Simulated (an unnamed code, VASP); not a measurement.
## Cu3SbS4 in two plane-wave programs

Wanted: the spread between two codes on one cell, functional and k mesh.

Program: the unnamed code. Level of theory: plane waves, with VASP 6.6.1 beside it; single point at LDA. Results are calculated unless marked as measured.

### Step 1. The starting structure

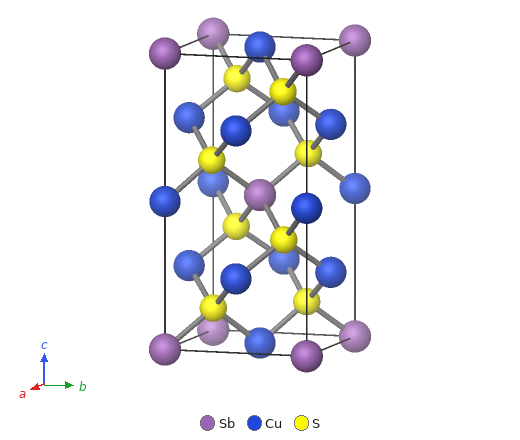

Start, viewed slightly off an axis; antimony purple, copper blue, sulfur yellow. This picture shows the conventional cell, with its axes. Bonds to atoms that aren't drawn are left out. Some periodic images of atoms are drawn too.

### Step 2. VASP: single point, LDA

With cell and atoms fixed, the geometry can't cause a difference; cores, projectors, grids and the points listed under the comparison can.

Lines of VASP's logs that name or quote its potential files are left out.

Input file INCAR:

```
SYSTEM = Cu3SbS4
PREC = Accurate
ENCUT = 400
EDIFF = 1E-07
NELM = 100
ISMEAR = 0
SIGMA = 0.01
LREAL = .FALSE.
ALGO = Normal
GGA = CA
NBANDS = 39
LORBIT = 11
LWAVE = .FALSE.
LCHARG = .FALSE.
KPAR = 4
```

Input file POSCAR:

```
Cu3SbS4
1.0
   -2.6955500000      2.6955500000      5.3816500000
    2.6955500000     -2.6955500000      5.3816500000
    2.6955500000      2.6955500000     -5.3816500000
Sb Cu S
1 3 4
Direct
    0.0000000000      0.0000000000      0.0000000000
    0.5000000000      0.5000000000      0.0000000000
    0.7500000000      0.2500000000      0.5000000000
    0.2500000000      0.7500000000      0.5000000000
    0.8746900000      0.3831500000      0.0000000000
    0.1253100000      0.1253100000      0.5084600000
    0.3831500000      0.8746900000      0.0000000000
    0.6168500000      0.6168500000      0.4915400000
```

Input file KPOINTS:

```
Automatic mesh
0
Gamma
8 8 8
0 0 0
```

PAW data sets: Sb, Cu and S (PBE family, release 64).

On the command line:

```
> mpirun -np 4 vasp_std
```

Numbers of over 12 decimals in the logs are rounded to 6 here.

The program printed:

```text
[banner, memory and clock lines left out]
running    4 mpi-ranks, on    1 nodes
 distrk:  each k-point on    1 cores,    4 groups
 distr:  one band on    1 cores,    1 groups

 POSCAR found type information on POSCAR SbCuS
 POSCAR found :  3 types and       8 ions
|                                                                             |
|               ----> ADVICE to this user running VASP <----                  |
|                                                                             |
|     You enforced a specific xc type in the INCAR file but a different       |
|     [... a line on the potential file left out ...]
|     I HOPE YOU KNOW WHAT YOU ARE DOING!                                     |
|                                                                             |

 LDA part: xc-table for (Slater(with rela. corr.)+CA(PZ))
 , standard interpolation
 POSCAR, INCAR and KPOINTS ok, starting setup
 FFT: planning ... GRIDC
 FFT: planning ... GRID_SOFT
 FFT: planning ... GRID
 WAVECAR not read
 entering main loop
       N       E                     dE             d eps       ncg     rms          rms(c)
DAV:   1     0.505370990880E+03    0.50537E+03   -0.21667E+04  4602   0.145E+03
DAV:   2     0.270118118994E+02   -0.47836E+03   -0.45990E+03  4707   0.360E+02
DAV:   3    -0.392114009526E+02   -0.66223E+02   -0.64052E+02  6669   0.155E+02
DAV:   4    -0.432272541989E+02   -0.40159E+01   -0.39710E+01  7260   0.407E+01
DAV:   5    -0.432857306302E+02   -0.58476E-01   -0.58389E-01  7255   0.558E+00    0.211E+01
DAV:   6    -0.447574593337E+02   -0.14717E+01   -0.81195E+01  6508   0.157E+02    0.155E+01
DAV:   7    -0.395124216541E+02    0.52450E+01   -0.19027E+01  5887   0.117E+02    0.721E+00
DAV:   8    -0.398202367033E+02   -0.30782E+00   -0.85587E+00  7788   0.381E+01    0.437E+00
DAV:   9    -0.396101653270E+02    0.21007E+00   -0.15619E+00  7011   0.239E+01    0.119E+00
DAV:  10    -0.396154557263E+02   -0.52904E-02   -0.13082E-01  6878   0.964E+00    0.855E-01
DAV:  11    -0.396168304661E+02   -0.13747E-02   -0.24238E-02  7125   0.447E+00    0.752E-01
DAV:  12    -0.396114020732E+02    0.54284E-02   -0.28826E-02  7767   0.358E+00    0.173E-01
DAV:  13    -0.396116718600E+02   -0.26979E-03   -0.48787E-03  7273   0.597E-01    0.993E-02
DAV:  14    -0.396116101928E+02    0.61667E-04   -0.13491E-04  7632   0.154E-01    0.558E-02
DAV:  15    -0.396115647114E+02    0.45481E-04   -0.14633E-04  7750   0.226E-01    0.118E-02
DAV:  16    -0.396115677572E+02   -0.30458E-05   -0.46735E-05  7302   0.567E-02    0.138E-02
DAV:  17    -0.396115674227E+02    0.33454E-06   -0.13513E-06  7273   0.233E-02    0.688E-03
DAV:  18    -0.396115673877E+02    0.34970E-07   -0.24138E-06  7295   0.127E-02    0.358E-03
DAV:  19    -0.396115673247E+02    0.62968E-07   -0.15924E-07  3386   0.664E-03
   1 F= -.39611567E+02 E0= -.39611555E+02  d E =-.244274E-04
```

Parts of OUTCAR (step 2):

```text
ion  position               nearest neighbor table
   1  0.000  0.000  0.000-   5 2.38   7 2.38   8 2.38   6 2.38
   2  0.500  0.500  0.000-   5 2.33   6 2.33   7 2.33   8 2.33
   3  0.750  0.250  0.500-   5 2.31   6 2.31   8 2.31   7 2.31
   4  0.250  0.750  0.500-   6 2.31   7 2.31   8 2.31   5 2.31
   5  0.875  0.383  0.000-   4 2.31   3 2.31   2 2.33   1 2.38
   6  0.125  0.125  0.508-   3 2.31   4 2.31   2 2.33   1 2.38
   7  0.383  0.875  0.000-   3 2.31   4 2.31   2 2.33   1 2.38
   8  0.617  0.617  0.492-   3 2.31   4 2.31   2 2.33   1 2.38

  LATTYP: Found a body centered tetragonal cell.
 ALAT       =     5.3911000000
 C/A-ratio  =     1.9964942220

 Subroutine GETGRP returns: Found  8 space group operations
 (whereof  8 operations were pure point group operations)

The static configuration has the point symmetry D_2d.

 Found     59 irreducible k-points:

   k-points           NKPTS =     59   k-points in BZ     NKDIM =     59   number of bands    NBANDS=     39

   dimension x,y,z NGX =    48 NGY =   48 NGZ =   48
   dimension x,y,z NGXF=    96 NGYF=   96 NGZF=   96

   ENCUT  =  400.0 eV  29.40 Ry    5.42 a.u.  10.75 10.75 10.75*2*pi/ulx,y,z

   NELECT =      62.0000    total number of electrons

 k-points in reciprocal lattice and weights: Automatic mesh
   0.00000000  0.00000000  0.00000000       0.002
   0.12500000  0.00000000  0.00000000       0.016
   0.25000000  0.00000000  0.00000000       0.016
   0.37500000  0.00000000 -0.00000000       0.016
   0.50000000  0.00000000  0.00000000       0.008
   0.12500000  0.12500000  0.00000000       0.016
   0.25000000  0.12500000 -0.00000000       0.031
   0.37500000  0.12500000  0.00000000       0.031
   0.50000000  0.12500000  0.00000000       0.031
[...]
-0.37500000 -0.37500000  0.37500000       0.004
   0.50000000  0.50000000  0.50000000       0.002

 average (electrostatic) potential at core
       1 -88.5021       2 -64.8739       3 -64.8882       4 -64.8882       5 -86.8487
       6 -86.8487       7 -86.8487       8 -86.8487

 E-fermi :   5.2097

 k-point     1 :       0.0000    0.0000    0.0000
  band No.  band energies     occupation
    ...
     28       3.6603      2.00000
     29       4.9968      2.00000
     30       5.1896      1.99555
     31       5.2100      0.97030
     32       5.2100      0.97014
     33       6.6709      0.00000
     34       8.0818      0.00000
     35       8.0818      0.00000
     36       8.1331      0.00000
     37       9.5931      0.00000
    ...

 k-point     2 :       0.1250    0.0000    0.0000
  band No.  band energies     occupation
    ...
     27       3.4874      2.00000
     28       3.7486      2.00000
     29       4.5788      2.00000
     30       5.0588      2.00000
     31       5.1362      2.00000
     32       5.5945      0.00000
     33       6.8789      0.00000
     34       7.9425      0.00000
     35       8.0161      0.00000
     36       8.3762      0.00000
    ...

 k-point     3 :       0.2500    0.0000    0.0000
  band No.  band energies     occupation
    ...
     27       3.6427      2.00000
     28       3.9007      2.00000
     29       4.1856      2.00000
     30       4.6818      2.00000
     31       4.9700      2.00000
     32       5.9482      0.00000
     33       7.4358      0.00000
     34       7.7090      0.00000
     35       7.8319      0.00000
     36       8.8915      0.00000
    ...

  Total       -3.6236470     -3.6236470     -3.5159240      0.0000000     -0.0000000      0.0000000
  in kB      -37.1181430    -37.1181430    -36.0147024      0.0000000     -0.0000000      0.0000000
  external PRESSURE =     -36.7503295 kB  Pullay stress =       0.0000000 kB

  energy-cutoff  :      400.00
  volume of cell :      156.41
      direct lattice vectors                 reciprocal lattice vectors
    -2.695550000  2.695550000  5.381650000     0.000000000  0.185490902  0.092908309
     2.695550000 -2.695550000  5.381650000     0.185490902  0.000000000  0.092908309
     2.695550000  2.695550000 -5.381650000     0.185490902  0.185490902  0.000000000

 POSITION                                       TOTAL-FORCE (eV/Angst)
 -----------------------------------------------------------------------------------
      0.00000      0.00000      0.00000        -0.000000      0.000000     -0.000000
      0.00000      0.00000      5.38165        -0.000000      0.000000      0.000000
      0.00000      2.69555      2.69082        -0.000000      0.000000     -0.000000
      2.69555      0.00000      2.69082        -0.000000      0.000000      0.000000
     -1.32497      1.32497      6.76925         0.539688     -0.539688      0.529245
      1.37058      1.37058     -1.38760         0.539688      0.539688     -0.529245
      1.32497     -1.32497      6.76925        -0.539688      0.539688      0.529245
      1.32497      1.32497      3.99405        -0.539688     -0.539688     -0.529245
 -----------------------------------------------------------------------------------
    total drift:                                0.000008      0.000008      0.000007

  FREE ENERGIE OF THE ION-ELECTRON SYSTEM (eV)
  ---------------------------------------------------
  free  energy   TOTEN  =       -39.6115673247 eV

  energy  without entropy=      -39.6115428973  energy(sigma->0) =      -39.61155511

 total charge
# of ion       s       p       d       tot
------------------------------------------
    1        1.151   1.150   0.117   2.417
    2        0.375   0.354   9.256   9.986
    3        0.385   0.377   9.255  10.017
    4        0.385   0.377   9.255  10.017
    5        1.328   2.321   0.000   3.649
    6        1.328   2.321   0.000   3.649
    7        1.328   2.321   0.000   3.649
    8        1.328   2.321   0.000   3.649
--------------------------------------------------
tot          7.608  11.540  27.883  47.031

[... 3 further parts left out ...]
```

The run ends at a pressure of -3.68 GPa, with forces up to 0.93 eV/Å.

### Step 3. The unnamed code: single point, LDA

The unnamed code runs on its default PAW (the set named soft_2) files.

The same cell, functional (in two slightly different forms), mesh and smearing now go to the unnamed code, which takes its cutoff from its data sets.

Input file input.yaml:

```yaml
crystal:
  lattice:
    - [-2.69555, 2.69555, 5.38165]
    - [2.69555, -2.69555, 5.38165]
    - [2.69555, 2.69555, -5.38165]
  atoms:
    - { symbol: Sb, position: [0.0, 0.0, 0.0] }
    - { symbol: Cu, position: [0.5, 0.5, 0.0] }
    - { symbol: Cu, position: [0.75, 0.25, 0.5] }
    - { symbol: Cu, position: [0.25, 0.75, 0.5] }
    - { symbol: S, position: [0.87469, 0.38315, 0.0] }
    - { symbol: S, position: [0.12531, 0.12531, 0.50846] }
    - { symbol: S, position: [0.38315, 0.87469, 0.0] }
    - { symbol: S, position: [0.61685, 0.61685, 0.49154] }
hamiltonian:
  xc: lda
  pseudopotentials: { kind: paw }
kpoints:
  mp_grid: { grid: [8, 8, 8] }
scf:
  occupations: { method: gaussian, width: 0.01 }
  n_extra_bands: 6
output:
  forces: true
  stress: true
  eigenvalues: true
```

On the command line:

```
> dft run input.yaml --threads 4 --pin off --max-ram 9216MiB --backend cpu --events-out ev --progress --plain --runs-dir out
```

The program printed:

```text
scf.n_extra_bands = 6 over 48 filled bands (N_el = 96.0): the run solves 54 bands
Engine: dft, aarch64-unknown-linux-gnu
Pseudopotentials: kind: paw
Pseudopotential: Sb, paw, valence charge 15, recommended cutoff 420 eV (normal), Sb.paw
Pseudopotential: Cu, paw, valence charge 19, recommended cutoff 420 eV (normal), Cu.paw
Pseudopotential: S, paw, valence charge 6, recommended cutoff 420 eV (normal), S.paw
Functional definition: SPW92
  exchange = slater_x
  correlation = pw_c
Crystal: 8 atoms, lattice volume = 156.412 Å³
Basis set: ecut = 420 eV, 3001 PW (Γ)
Bands: 54, of which v1, the nominal top of the filled ones, is band 48 counted from 1 (47 counted from 0)
Symmetry: 8 space group operations
Space group: I-42m (ITA 121), of the structure as read, at distance tolerance 5.4e-5 Å
k-points: 59 of 512 (time reversal used)
Non-local potential: Sb, projectors of the file, l = 0: 2, l = 1: 2, l = 2: 2, l = 3: 2
Non-local potential: Cu, projectors of the file, l = 0: 3, l = 1: 2, l = 2: 3, l = 3: 1
Non-local potential: S, projectors of the file, l = 0: 2, l = 1: 2, l = 2: 2
PAW form: soft (Blöchl's): semilocal exchange-correlation on the pseudo side does not see the compensation charge
PAW frozen core: Sb, regenerated for the run's functional, and the local potential with it (the file was generated under x = pbe(κ = 0.804, μ = 0.219515), c = pbe(β = 0.066725))
PAW frozen core: Cu, regenerated for the run's functional, and the local potential with it (the file was generated under x = pbe(κ = 0.804, μ = 0.219515), c = pbe(β = 0.066725))
PAW frozen core: S, regenerated for the run's functional, and the local potential with it (the file was generated under x = pbe(κ = 0.804, μ = 0.219515), c = pbe(β = 0.066725))
PAW one-centre angular grid: Sb, 590 points (default); XC on 64 Gauss nodes
PAW one-centre angular grid: Cu, 590 points (default); XC on 64 Gauss nodes
PAW one-centre angular grid: S, 110 points (default); XC on 64 Gauss nodes
Initial density: superposition of atomic densities (neutral atoms: chi_scale 0, normalization atom), corrected by the library's trained network
Initial wavefunctions: pseudopotential atomic-orbital guess
Functional: x = slater, c = lda
SCF iter   1: F=—  HF=-29482.890820 eV  |F-HF|=—  |Δ(HF+E_count)|=         —  Δρ=1.20e-2  dr2=1.23e-1  ethr=1.77e-3  ⟨swp⟩=6.9  Hψ=13082  notcnv=0
preconditioner: auto → Resta (q_TF=auto, 2.515 Å⁻¹)  ε∞=11.2  [insulator: Δε(μ)=0.019 eV  Ē_g=7.337 eV  σ=0.010 eV  W_gap=0.78  n_scr=36 (ndim 8)  ℏωp=23.4 eV  f_vac=0.046  D(μ)=0.35/eV (n_scr^D=0)  ε∞_Penn≈11.2]
SCF iter   2: F=—  HF=-29482.883812 eV  |F-HF|=—  |Δ(HF+E_count)|=   7.01e-3  Δρ=9.34e-3  dr2=1.14e-1  ethr=1.28e-4  ⟨swp⟩=2.0  Hψ=6859  notcnv=0  defer=106
SCF iter   3: F=—  HF=-29482.860645 eV  |F-HF|=—  |Δ(HF+E_count)|=   2.32e-2  Δρ=4.34e-3  dr2=1.66e-2  ethr=1.19e-4  ⟨swp⟩=2.0  Hψ=4526  notcnv=0  defer=106
SCF iter   4: F=—  HF=-29482.856533 eV  |F-HF|=—  |Δ(HF+E_count)|=   4.11e-3  Δρ=1.18e-3  dr2=1.36e-3  ethr=1.73e-5  ⟨swp⟩=2.0  Hψ=4315  notcnv=0  defer=106
SCF iter   5: F=—  HF=-29482.856631 eV  |F-HF|=—  |Δ(HF+E_count)|=   9.81e-5  Δρ=1.34e-3  dr2=1.91e-3  ethr=1.42e-6  ⟨swp⟩=2.6  Hψ=6130  notcnv=0  defer=106
SCF iter   6: F=—  HF=-29482.856287 eV  |F-HF|=—  |Δ(HF+E_count)|=   3.44e-4  Δρ=1.38e-4  dr2=2.61e-5  ethr=1.42e-6  ⟨swp⟩=2.0  Hψ=4501  notcnv=0  defer=106
SCF iter   7: F=—  HF=-29482.856385 eV  |F-HF|=—  |Δ(HF+E_count)|=   9.77e-5  Δρ=5.38e-5  dr2=3.95e-6  ethr=2.72e-8  ⟨swp⟩=2.6  Hψ=5595  notcnv=0  defer=106
SCF iter   8: F=—  HF=-29482.856385 eV  |F-HF|=—  |Δ(HF+E_count)|=   2.58e-8  Δρ=1.75e-5  dr2=4.00e-7  ethr=4.12e-9  ⟨swp⟩=2.0  Hψ=4157  notcnv=0  defer=106
SCF iter   9: F=-29482.856385 eV  HF=-29482.856385 eV  |F-HF|=9.69e-8  |Δ(HF+E_count)|=   1.63e-8  Δρ=8.07e-6  dr2=8.23e-8  ethr=1.04e-10  ⟨swp⟩=9.3  Hψ=12690  notcnv=0
SCF 1 converged in 9 iterations: F = -29482.856385 eV  dr2 = 8.23e-8
  greatest PAW one-centre occupation: 1.000 electrons in one spin orbital (limit 2), on the Cu atom at site 1 (counted from 0), in its partial waves of l = 0
SCF converged after 9 iterations
Free energy (F): -29482.856385 eV
Harris-Foulkes:  -29482.856385 eV  (|F-HF|=9.69e-8)
Internal energy: -29482.856355 eV  (E = F + TS)
E sigma→0 (E₀):  -29482.856370 eV
Entropy (-TS):   -0.000029 eV (-0.004 meV/atom)
Fermi energy:    8.417410 eV
--- Per-component energies (eV) ---
  E_band       = -1690.023252
  E_kinetic    = 1537.867684
  E_local      = -19082.344657  (includes V_loc(G=0)·N_el)
  E_nonlocal   = 1688.907503
  E_hartree    = 8431.235257
  E_xc         = -786.549165
  E_vxc        = -790.349300  (∫ρ·V_xc dr)
  E_paw        = -11499.916605  (= ΣΔE_a)
  E_vpaw       = -1906.606457  (= ΣTr[D̂ρ^β])
  E_aug_tail   = 0.000599  (compensation charges beyond the density's cutoff)
  E_ewald      = -9774.577565
  E_core_change = 2.520594  (= ΣΔE_core)
  E_smearing   = -0.000029  (= −TS)
  E_closure    = 0.000000  (closes the sum)
  Σ components = -29482.856385   (vs F -29482.856385, Δ=0.00e0)
--- Forces (eV/Å), atoms counted from 1 ---
  atom   1  Sb    -0.00000000     0.00000000     0.00000000
  atom   2  Cu    -0.00000000     0.00000000     0.00000000
  atom   3  Cu    -0.00000000     0.00000000     0.00000000
  atom   4  Cu    -0.00000000    -0.00000000     0.00000000
  atom   5  S      0.53420352    -0.53420352     0.52415492
  atom   6  S      0.53420352     0.53420352    -0.52415492
  atom   7  S     -0.53420352     0.53420352     0.52415492
  atom   8  S     -0.53420352    -0.53420352    -0.52415492
  max |Σ_I F_I| component: 2.22e-16 eV/Å
--- Stress (GPa, compression-positive) ---
       -4.083687       0.000000       0.000000
        0.000000      -4.083687      -0.000000
        0.000000      -0.000000      -3.978426
  P = ⅓ Tr σ = -4.0486 GPa (-40.486 kbar)
--- Band table (eV; the first three rows and the last of 59) ---
  k-point 0: bands = [... 44 lower, 6.8859, 8.1842, 8.4183, 8.4393, 8.4393, 9.8862, 11.2844, 11.2844, ... 2 higher]
  k-point 1: bands = [... 44 lower, 7.0626, 7.6377, 8.1899, 8.4002, 8.8349, 10.2639, 11.1880, 11.2672, ... 2 higher]
  k-point 2: bands = [... 44 lower, 7.0854, 7.4362, 7.6336, 8.2760, 8.9856, 10.8506, 11.1725, 11.2264, ... 2 higher]
  k-point 58: bands = [... 44 lower, 7.1921, 7.1947, 7.4723, 7.4723, 9.3081, 9.9817, 10.0609, 10.0609, ... 2 higher]
```

Run time: 11 s. Hardware: 4 threads of Arm Neoverse V2, shared host; peak memory 0.68 GiB; 42 s of CPU time.

In the SCF lines HF is the Harris–Foulkes energy and dr2 the Hartree energy of the density residual, in eV; the loop may stop once dr2 is under the threshold and the program's other checks hold. Hψ counts applications of the Hamiltonian.

The run ends at a pressure of -4.05 GPa, with forces up to 0.92 eV/Å.

### Step 4. Comparison

Known differences besides the PAW data sets themselves: the two LDA forms differ slightly; the data sets hold 96 valence electrons in the unnamed code (default PAW (the set named soft_2) files) and 62 in VASP; the cutoff is 420 eV in the unnamed code and 400 eV in VASP; the unnamed code makes its cores anew for this functional, VASP keeps those of its PBE data sets. Total energies have different zeros and are not compared.

Compared:

```
      quantity  unnamed  VASP  difference
pressure (GPa)   -4.05  -3.68       -0.37
```

Forces (eV/Å; atoms numbered as in POSCAR):

```
atom         unnamed x, y, z            VASP x, y, z
 Sb1     0.000, 0.000, 0.000     0.000, 0.000, 0.000
 Cu2     0.000, 0.000, 0.000     0.000, 0.000, 0.000
 Cu3     0.000, 0.000, 0.000     0.000, 0.000, 0.000
 Cu4     0.000, 0.000, 0.000     0.000, 0.000, 0.000
  S5    0.534, -0.534, 0.524    0.540, -0.540, 0.529
  S6    0.534, 0.534, -0.524    0.540, 0.540, -0.529
  S7    -0.534, 0.534, 0.524    -0.540, 0.540, 0.529
  S8  -0.534, -0.534, -0.524  -0.540, -0.540, -0.529
```

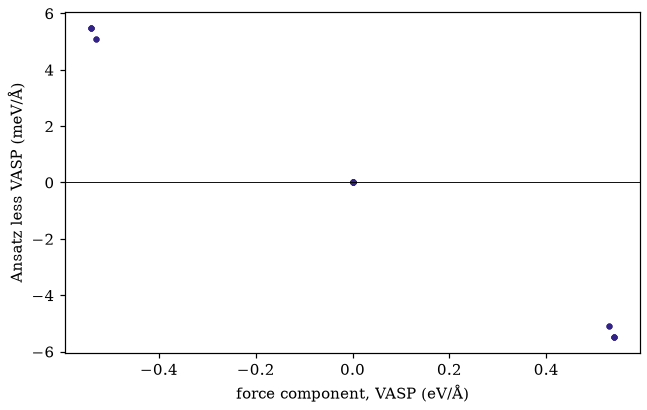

Difference of the force components against their size.

The forces differ by 3.8 meV/Å r.m.s., which is 1.0 % of the r.m.s. force of 0.38 eV/Å (both taken over all components).

### Step 5. Outcome

| Property | Result |
| --- | --- |
| r.m.s. force difference (single point, LDA) | 1.00 % of the r.m.s. force |

What this shows: The r.m.s. force difference is 1.00 % of the r.m.s. force (single point, LDA), within the 3 % picked in this series as the mark of a large difference. Differences of this kind measure data sets and numerical settings, not the functional's error against experiment.

[Lines on the potential files, build, host, timing and source positions are cut from VASP's logs without a mark.]

[Logs are printed without paths, hosts, clocks, repeated set-up lines and the standing remarks that a program may print on its own settings, such as how far it seeks lower states.]

[Hosts, paths, dates, database ids (printed as entryN), source tags and the programs' standing remarks are cut or masked in the printed files.]
